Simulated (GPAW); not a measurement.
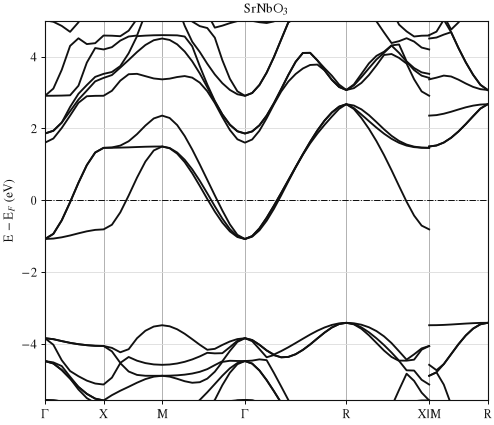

Band structure. Energies are counted from the Fermi level.

Question: Which Bravais lattice do the labels of the path belong to?

Answer: A simple cubic lattice: the path Γ–X–M–Γ–R–X|M–R runs through the special points of its Brillouin zone.

System: cubic perovskite-type SrNbO₃, space group Pm-3m (No. 221), 5 atoms in the cell; cubic a = 4.070 Å.

GPAW 26.7.0; PBEsol, PAW data sets generated in the run's folder for this functional, no spin polarisation, no spin-orbit coupling, 7×7×7 k mesh, 800 eV cutoff, Fermi-Dirac smearing of 0.05 eV.

Question: Does this material conduct, going by its bands?

Answer: A metal: 3 bands cross the Fermi level along this path.

Question: Which levels at R lie nearest to the Fermi level?

Answer: At R the nearest levels lie 3.42 eV below and 2.67 eV above the Fermi level.

Question: On which lines of the path do bands cross the Fermi level?

Answer: Bands cross the Fermi level on Γ–X, X–M, M–Γ, Γ–R and R–X, and not on M–R.

An odd number of electrons without spin polarisation forces a metal. The cell is at −8 GPa in this functional. The cell comes from a database of computed structures, and whether it is the stable form of this composition wasn't checked. Bands are joined in order of energy, so crossings between the computed points show as kinks or gaps.

Cost: the PBEsol band structure behind this (5 atoms in its input) took 2.6 min of wall time on one thread of Arm Neoverse V1. The host was shared with other jobs.
